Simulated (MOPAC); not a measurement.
# PM6-DH+ run of P2H4 (SMILES PP)

We compute a geometry optimisation of P2H4. 

Program for the calculation: MOPAC 23.2.5.

12 further runs of the same task are left out: 12 set aside as unsound or not needed.

**Experimental background.**

From CRC Handbook of Chemistry and Physics, for the gas at 298.15 K: heat of formation 5 kcal/mol.

The results are compared with them further down.

## (1) Starting point

P2H4: 6 atoms, total charge 0, spin state singlet. As SMILES, `PP`. All atoms were displaced at random from a relaxed shape. The run starts from this shape.

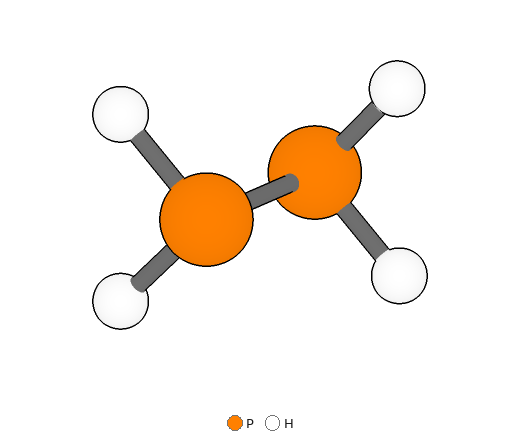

Viewed from a chosen angle; phosphorus orange, hydrogen white.

## (2) A structure relaxation at PM6-DH+

File input.mop:

```
PM6-DH+ GNORM=0.05 EF MULLIK DISP PRECISE CYCLES=300 AUX(PRECISION=6) T=10M THREADS=1
H4P2, PM6-DH+
PP
P      0.378553    -1.045621    -0.087248
P     -0.362343     1.045077     0.070437
H     -0.504042    -1.523407     0.943743
H     -0.567030    -1.400401    -1.086689
H      0.498505     1.522655    -0.942714
H      0.551956     1.378268     1.090101
```

Command:

```console
$ mopac input.mop
```

input.out:

```text
MOPAC v23.2.5
PM6-DH+ CALCULATION RESULTS
[...]
 *  GNORM      - EXIT WHEN GRADIENT NORM DROPS BELOW 0.050
[...]
           Empirical Formula: H4 P2  =     6 atoms
      MOLECULAR POINT GROUP   :   C2h
[...]
 CYCLE:     1 TIME:   0.008 TIME LEFT: 10.00M  GRAD.:    74.873 HEAT:  2.643697
[...]
 CYCLE:    18 TIME:   0.000 TIME LEFT: 10.00M  GRAD.:     0.047 HEAT: -6.566439
[...]
     SCF FIELD WAS ACHIEVED
[...]
                              SUM =         -6.56644 KCAL/MOL = FINAL HEAT OF FORMATION
          TOTAL ENERGY            =       -340.19665 EV
          ELECTRONIC ENERGY       =       -765.40003 EV
          CORE-CORE REPULSION     =        425.20338 EV
          COSMO AREA              =         93.50 SQUARE ANGSTROMS
          COSMO VOLUME            =         76.50 CUBIC ANGSTROMS
          GRADIENT NORM           =          0.04719          =       0.01926 PER ATOM
          IONIZATION POTENTIAL    =          8.878985 EV
          HOMO LUMO ENERGIES (EV) =         -8.879  2.153
          NO. OF FILLED LEVELS    =          7
          MOLECULAR WEIGHT        =         65.9791         POINT GROUP:  C2h
[...]
                             CARTESIAN COORDINATES
   1    P        0.323086465    -1.060250907    -0.083832421
   2    P       -0.313998091     1.056970965     0.070482737
   3    H       -0.416305529    -1.639819659     1.030259739
   4    H       -0.493252735    -1.499595341    -1.208323418
   5    H        0.433161611     1.637915161    -1.037680319
   6    H        0.495264769     1.493781680     1.200997007
           Empirical Formula: H4 P2  =     6 atoms
      MOLECULAR POINT GROUP   :   C2h
[...]
              NET ATOMIC CHARGES AND DIPOLE CONTRIBUTIONS
  ATOM NO.   TYPE          CHARGE      No. of ELECS.   s-Pop       p-Pop       d-Pop
    1          P          -0.086256        5.0863     1.63587     3.43427     0.01612
    2          P          -0.086201        5.0862     1.63591     3.43418     0.01612
    3          H           0.043078        0.9569     0.95692
    4          H           0.043159        0.9568     0.95684
    5          H           0.043147        0.9569     0.95685
    6          H           0.043073        0.9569     0.95693
 DIPOLE           X         Y         Z       TOTAL
 POINT-CHG.    -0.000    -0.000     0.002     0.002
 HYBRID         0.000    -0.001     0.011     0.011
 SUM            0.000    -0.001     0.013     0.013
[...]
 * JOB ENDED NORMALLY *
[...]
```

Run time: 0.1 s. Hardware: 1 thread of Arm Neoverse N1, shared host.

Steps, from the record of the run:

```csv
step,energy from the first frame kept (eV),largest force (eV/Å)
0,0.0000,1.7954
1,-0.1508,2.5129
2,-0.2738,1.4378
3,-0.3489,0.6370
4,-0.3826,0.6780
5,-0.3836,0.6927
6,-0.3983,0.1529
7,-0.3989,0.0524
8,-0.3991,0.0654
9,-0.3993,0.0373
10,-0.3994,0.0148
11,-0.3994,0.0054
12,-0.3994,0.0049
13,-0.3994,0.0035
14,-0.3994,0.0024
15,-0.3994,0.0030
16,-0.3994,0.0019
17,-0.3994,0.0011
```

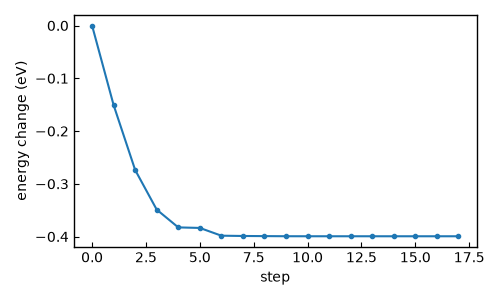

Energy along the run.

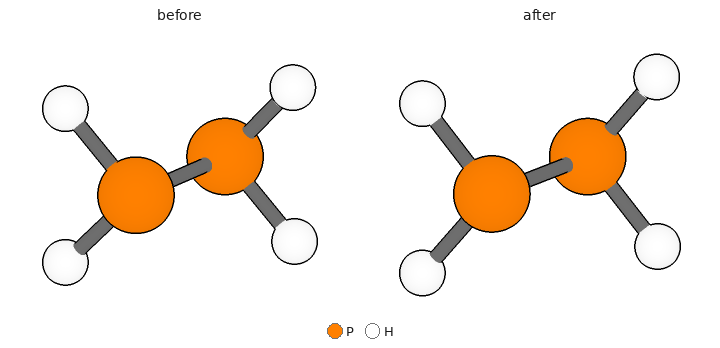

Before and after, at one scale.

After the run. Bond lengths: P1–P2 2.216 Å, P1–H3 1.457 Å, P1–H4 1.457 Å, P2–H5 1.457 Å, P2–H6 1.457 Å. Angles: P1–P2–H5 100.4°, P1–P2–H6 100.4°, P2–P1–H3 100.4°, P2–P1–H4 100.4°, H5–P2–H6 100.7°, H3–P1–H4 100.7°.

## (3) Results

At PM6-DH+:

| quantity | value |
| --- | --- |
| total energy at the end | -12.50200 Eh |
| dipole moment | 0.01 D |
| HOMO energy | -8.88 eV |
| LUMO energy | 2.15 eV |
| HOMO–LUMO gap | 11.03 eV |
| dispersion energy | -0.32 kJ/mol |
| heat of formation | -6.6 kcal/mol |

**Reading.** At the final geometry: Bond lengths: P1–P2 2.216 Å, P1–H3 1.457 Å, P1–H4 1.457 Å, P2–H5 1.457 Å, P2–H6 1.457 Å. Angles: P1–P2–H5 100.4°, P1–P2–H6 100.4°, P2–P1–H3 100.4°, P2–P1–H4 100.4°, H5–P2–H6 100.7°, H3–P1–H4 100.7°. The optimisation took 17 steps and changed the energy by -0.399 eV. The measured heat of formation at 298 K is 5.0 kcal/mol (CRC Handbook of Chemistry and Physics); the method is off by -11.6 kcal/mol.
